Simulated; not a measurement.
Run report: Sr2LiTi6N2O11, field-gradient calculation (part 1 of 2)

Sr2LiTi6N2O11 (Cm, 22 atoms in the cell), computed with DFT, PBE, plane-wave PAW, default files, scalar-relativistic, no spin polarisation.

The structure derives from a Materials Project entry. Figures and captions count atoms from 1; the log counts them from 0 in places.

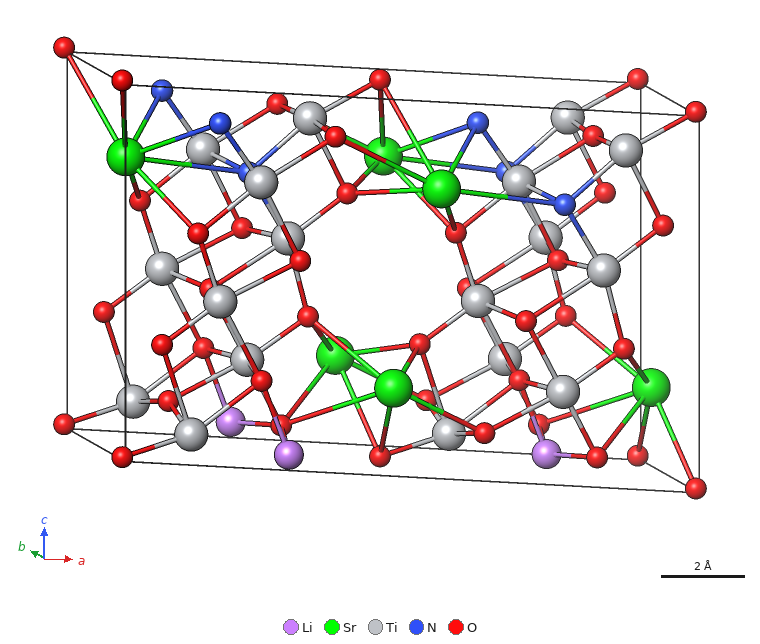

*The input geometry (ball-and-stick view of the cell 2 times as large as that of the calculation, set on its symmetry axes, seen slightly off an axis). An atom can appear more than once, as a periodic image.*

Key numbers:

| quantity | value |
| --- | --- |
| outcome | converged |
| space group (tolerance 0.01 Å) | Cm (8) |
| electrons treated | 171 |
| free energy | −29333.4321 eV |
| Fermi energy | 10.553 eV |
| pressure | −1.07 GPa |
| field gradient V_zz (10²¹ V/m²) | Li −0.0751, Sr 6.74, Sr 7.64, Ti 4.76, Ti −2.99, Ti 1.20, Ti 4.68, Ti −4.20 (the first 8 of 22 sites) |
| largest force (length of the vector) | 0.161 eV/Å |
| hardware | 2 threads of Intel Xeon @ 2.50GHz (Skylake/Cascade Lake), 189 GiB of memory available, shared host |
| wall time | 5.6 min (CPU time 11 min) |
| peak memory | 1.8 GiB |

Remarks:

The program warns: the field gradients leave out spin–orbit coupling. The cell holds an odd number of electrons but the run has no spin polarisation, so a band is left half filled.

Input:
```yaml
crystal:
  lattice:
    - [7.5514414002, -1.9435565249, 0.0]
    - [7.5514414002, 1.9435565249, 0.0]
    - [-1.2510109929, 0.0, 9.3046675612]
  atoms:
    - { symbol: Li, position: [0.715113, 0.715113, 0.958305] }
    - { symbol: Sr, position: [0.5325715, 0.5325715, 0.766577] }
    - { symbol: Sr, position: [0.448798, 0.448798, 0.230457] }
    - { symbol: Ti, position: [0.1275625, 0.1275625, 0.101567] }
    - { symbol: Ti, position: [0.1660085, 0.1660085, 0.423511] }
    - { symbol: Ti, position: [0.237099, 0.237099, 0.751528] }
    - { symbol: Ti, position: [0.7633615, 0.7633615, 0.239181] }
    - { symbol: Ti, position: [0.834691, 0.834691, 0.561779] }
    - { symbol: Ti, position: [0.8853445, 0.8853445, 0.918692] }
    - { symbol: "N", position: [0.234202, 0.234202, 0.25459] }
    - { symbol: "N", position: [0.8348695, 0.8348695, 0.08877] }
    - { symbol: O, position: [0.062644, 0.062644, 0.295563] }
    - { symbol: O, position: [0.1310445, 0.1310445, 0.628238] }
    - { symbol: O, position: [0.1777905, 0.1777905, 0.920754] }
    - { symbol: O, position: [0.633911, 0.633911, 0.107323] }
    - { symbol: O, position: [0.695323, 0.695323, 0.442135] }
    - { symbol: O, position: [0.7627365, 0.7627365, 0.766332] }
    - { symbol: O, position: [0.301658, 0.301658, 0.568984] }
    - { symbol: O, position: [0.3742165, 0.3742165, 0.872492] }
    - { symbol: O, position: [0.8732445, 0.8732445, 0.38407] }
    - { symbol: O, position: [0.936197, 0.936197, 0.684998] }
    - { symbol: O, position: [0.0055475, 0.0055475, 0.988852] }
kpoints:
  mp_grid: { grid: [8, 8, 4] }
scf:
  occupations: { method: fermi_dirac, width: 0.05 }
hamiltonian:
  xc: pbe
  pseudopotentials: { kind: paw }
output:
  forces: true
  stress: true
  populations: true
  efg:
    quadrupole_moments_barn: { Li: -0.0401, Sr: 0.305, Ti: 0.247, "N": 0.02044, O: -0.02558 }
    contact_densities: true
```

Run as:
```bash
dft run input.yaml --threads 2 --pin off --max-ram 5120MiB --backend cpu --events-out ev --progress --plain --runs-dir out
```

The program's output:
```
basis.fft_grid_basis auto: the FFT boxes are laid along the combinations [[1, -1, 0], [0, 1, 0], [0, 0, 1]] of the cell's own vectors, 3.887, 7.798 and 9.388 Å long. The dense box has 27×54×64 points. Along the cell's own vectors, as sized, it would have 54×54×64, 2.00 times as many. Of the 2 symmetry operations that the crystal satisfies within crystal.symmetry.tolerance (time reversal apart; of a slab, those that keep its plane) the dense box along the cell's own vectors carries 2, and the one as laid loses 1 of those. basis.fft_grid_basis: typed keeps the cell's own vectors: state it where this run's energies or levels are differenced outside the engine with another run's, or held beside a run that keeps those vectors.
Sr: output.efg is read without spin–orbit coupling, which moves field gradients at and beside such atoms by some per cent and up to a factor of two; PAW files take it under magnetization.noncollinear and magnetization.spin_orbit
Engine: dft, x86_64-unknown-linux-gnu
Pseudopotentials: kind: paw
Pseudopotential: Li, paw, valence charge 3, recommended cutoff 420 eV (normal), Li.paw
Pseudopotential: Sr, paw, valence charge 10, recommended cutoff 420 eV (normal), Sr.paw
Pseudopotential: Ti, paw, valence charge 12, recommended cutoff 420 eV (normal), Ti.paw
Pseudopotential: N, paw, valence charge 5, recommended cutoff 420 eV (normal), N.paw
Pseudopotential: O, paw, valence charge 6, recommended cutoff 420 eV (normal), O.paw
Functional definition: PBE
  parameter kappa = 0.804
  parameter beta = 0.06672455060314922
  exchange = pbe_x(kappa = kappa, mu = beta*pi^2/3)
  correlation = pbe_c(beta = beta)
Crystal: 22 atoms, lattice volume = 273.123 Å³
Basis set: ecut = 420 eV, 5315 PW (Γ), FFT grids on a1−a2, a2, a3, exchange–correlation on 54×108×128 points (8 copies of the dense FFT grid, shifted against one another)
Bands: 108, of which v1, the nominal top of the filled ones, is band 86 counted from 1 (85 counted from 0)
Symmetry: 2 space group operations
Space group: Cm (ITA 8), of the structure as read, at distance tolerance 6.5e-5 Å
k-points: 78 of 256 (time reversal used)
Non-local potential: Li, projectors of the file, l = 0: 3, l = 1: 2, l = 2: 1
Non-local potential: Sr, projectors of the file, l = 0: 3, l = 1: 2, l = 2: 2
Non-local potential: Ti, projectors of the file, l = 0: 3, l = 1: 2, l = 2: 3, l = 3: 1
Non-local potential: N, projectors of the file, l = 0: 2, l = 1: 2, l = 2: 1
Non-local potential: O, projectors of the file, l = 0: 2, l = 1: 2, l = 2: 1
PAW form: soft (Blöchl's): semilocal exchange-correlation on the pseudo side does not see the compensation charge
PAW one-centre angular grid: Li, 110 points (default); XC on 64 Gauss nodes
PAW one-centre angular grid: Sr, 110 points (default); XC on 64 Gauss nodes
PAW one-centre angular grid: Ti, 590 points (default); XC on 64 Gauss nodes
PAW one-centre angular grid: N, 110 points (default); XC on 64 Gauss nodes
PAW one-centre angular grid: O, 110 points (default); XC on 64 Gauss nodes
Initial density: superposition of atomic densities (neutral atoms: chi_scale 0, normalization atom), corrected by the library's trained network
Initial wavefunctions: pseudopotential atomic-orbital guess
Functional: x = pbe(κ = 0.804, μ = 0.2195149727645171), c = pbe(β = 0.06672455060314922)
SCF iter   1: F=—  HF=-29333.484951 eV  |F-HF|=—  |Δ(HF+E_count)|=         —  Δρ=1.03e-2  dr2=5.01e-1  ethr=1.77e-3  ⟨swp⟩=7.3  Hψ=37720  notcnv=0  defer=48
preconditioner: auto → LDOS  [insulator: Δε(μ)=0.130 eV  Ē_g=10.695 eV  σ=0.050 eV  W_gap=0.57  n_scr=72 (ndim 8)  ℏωp=24.3 eV  f_vac=0.065  D(μ)=3.31/eV (n_scr^D=10)  ε∞_Penn≈6.2  β→1.0]
SCF iter   2: F=—  HF=-29333.478536 eV  |F-HF|=—  |Δ(HF+E_count)|=   6.41e-3  Δρ=8.73e-3  dr2=2.57e-1  ethr=2.93e-4  ⟨swp⟩=3.3  Hψ=15321  notcnv=0  defer=399
SCF iter   3: F=—  HF=-29333.439681 eV  |F-HF|=—  |Δ(HF+E_count)|=   3.89e-2  Δρ=3.84e-3  dr2=4.78e-2  ethr=1.50e-4  ⟨swp⟩=2.3  Hψ=13174  notcnv=0  defer=399
SCF iter   4: F=—  HF=-29333.433248 eV  |F-HF|=—  |Δ(HF+E_count)|=   6.43e-3  Δρ=1.68e-3  dr2=1.13e-2  ethr=2.79e-5  ⟨swp⟩=2.0  Hψ=12788  notcnv=0  defer=398
SCF iter   5: F=—  HF=-29333.432041 eV  |F-HF|=—  |Δ(HF+E_count)|=   1.21e-3  Δρ=7.04e-4  dr2=1.96e-3  ethr=6.58e-6  ⟨swp⟩=2.0  Hψ=12609  notcnv=0  defer=368
SCF iter   6: F=—  HF=-29333.431874 eV  |F-HF|=—  |Δ(HF+E_count)|=   1.67e-4  Δρ=3.50e-4  dr2=4.00e-4  ethr=1.15e-6  ⟨swp⟩=2.0  Hψ=11370  notcnv=0  defer=366
SCF iter   7: F=—  HF=-29333.431855 eV  |F-HF|=—  |Δ(HF+E_count)|=   1.97e-5  Δρ=1.61e-4  dr2=9.57e-5  ethr=2.34e-7  ⟨swp⟩=2.0  Hψ=11116  notcnv=0  defer=365
SCF iter   8: F=—  HF=-29333.432122 eV  |F-HF|=—  |Δ(HF+E_count)|=   2.68e-4  Δρ=8.05e-5  dr2=2.72e-5  ethr=5.59e-8  ⟨swp⟩=2.1  Hψ=9848  notcnv=0  defer=364
SCF iter   9: F=—  HF=-29333.432121 eV  |F-HF|=—  |Δ(HF+E_count)|=   1.12e-6  Δρ=4.97e-5  dr2=9.34e-6  ethr=1.59e-8  ⟨swp⟩=2.0  Hψ=11171  notcnv=0  defer=363
SCF iter  10: F=—  HF=-29333.432121 eV  |F-HF|=—  |Δ(HF+E_count)|=   7.73e-7  Δρ=2.23e-5  dr2=1.92e-6  ethr=5.46e-9  ⟨swp⟩=2.0  Hψ=11433  notcnv=0  defer=363
SCF iter  11: F=—  HF=-29333.432121 eV  |F-HF|=—  |Δ(HF+E_count)|=   2.89e-8  Δρ=9.11e-6  dr2=2.95e-7  ethr=1.12e-9  ⟨swp⟩=2.2  Hψ=9906  notcnv=0  defer=363
SCF iter  12: F=-29333.432121 eV  HF=-29333.432121 eV  |F-HF|=3.23e-8  |Δ(HF+E_count)|=   1.78e-8  Δρ=3.76e-6  dr2=4.37e-8  ethr=5.85e-11  ⟨swp⟩=11.9  Hψ=34186  notcnv=0
SCF 1 converged in 12 iterations: F = -29333.432121 eV  dr2 = 4.37e-8
  greatest PAW one-centre occupation: 1.000 electrons in one spin orbital (limit 2), on the Li atom at site 0 (counted from 0), in its partial waves of l = 0
```

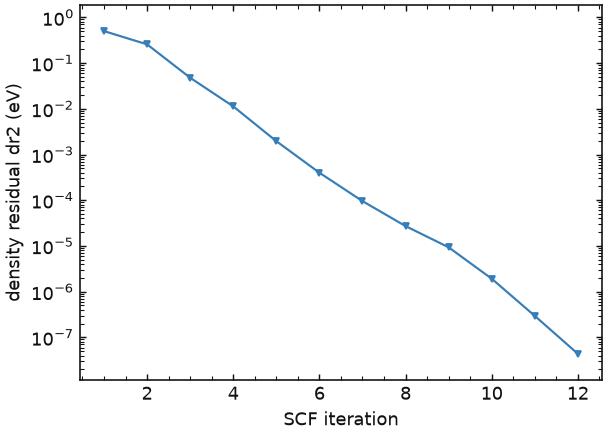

*Convergence of the self-consistent field: density residual dr2 against the SCF iteration.*

The residual falls at every step.

```
SCF converged after 12 iterations
Free energy (F): -29333.432121 eV
Harris-Foulkes:  -29333.432121 eV  (|F-HF|=3.23e-8)
Internal energy: -29333.395426 eV  (E = F + TS)
E sigma→0 (E₀):  -29333.413773 eV
Entropy (-TS):   -0.036695 eV (-1.668 meV/atom)
Fermi energy:    10.553484 eV
--- Per-component energies (eV) ---
  E_band       = -1459.744665
  E_kinetic    = 4339.807766
  E_local      = -13626.305549  (includes V_loc(G=0)·N_el)
  E_nonlocal   = 1012.551579
  E_hartree    = 5308.530926
  E_xc         = -1884.940077
  E_vxc        = -2272.357472  (∫ρ·V_xc dr)
  E_paw        = -13676.563754  (= ΣΔE_a)
  E_vpaw       = -1530.532795  (= ΣTr[D̂ρ^β])
  E_aug_tail   = 0.028097  (compensation charges beyond the density's cutoff)
  E_ewald      = -10806.504414
  E_smearing   = -0.036695  (= −TS)
  E_closure    = 0.000000  (closes the sum)
  Σ components = -29333.432121   (vs F -29333.432121, Δ=0.00e0)
--- Forces (eV/Å), atoms counted from 1 ---
  atom   1  Li    -0.01956165     0.00000000     0.03375991
  atom   2  Sr    -0.04057035     0.00000000    -0.04458263
  atom   3  Sr    -0.00817081     0.00000000     0.00949866
  atom   4  Ti     0.02268957     0.00000000     0.02048228
  atom   5  Ti    -0.05335946     0.00000000    -0.12388053
  atom   6  Ti    -0.05941584     0.00000000     0.02512017
  atom   7  Ti     0.07788102     0.00000000    -0.00842803
  atom   8  Ti     0.16084383     0.00000000     0.00496676
  atom   9  Ti     0.05642185     0.00000000     0.12432190
  atom  10  N     -0.04667704     0.00000000    -0.02334963
  atom  11  N     -0.04053142     0.00000000    -0.04296053
  atom  12  O      0.09093456     0.00000000     0.10152704
  atom  13  O      0.13386594     0.00000000     0.06815560
  atom  14  O      0.07613554     0.00000000    -0.08372746
  atom  15  O      0.04252496     0.00000000    -0.00307584
  atom  16  O      0.00942100     0.00000000    -0.02414220
  atom  17  O     -0.06566089     0.00000000     0.01384644
  atom  18  O     -0.03198093     0.00000000     0.00241036
  atom  19  O     -0.00571769     0.00000000    -0.01860723
  atom  20  O     -0.11761563     0.00000000     0.07458901
  atom  21  O     -0.08776188     0.00000000    -0.07358348
  atom  22  O     -0.09375799     0.00000000    -0.03230121
  max |Σ_I F_I| component: 6.33e-5 eV/Å
--- Stress (GPa, compression-positive) ---
       -1.062061       0.000000      -0.059784
        0.000000      -1.083766       0.000000
       -0.059784       0.000000      -1.056963
  P = ⅓ Tr σ = -1.0676 GPa (-10.676 kbar)
```
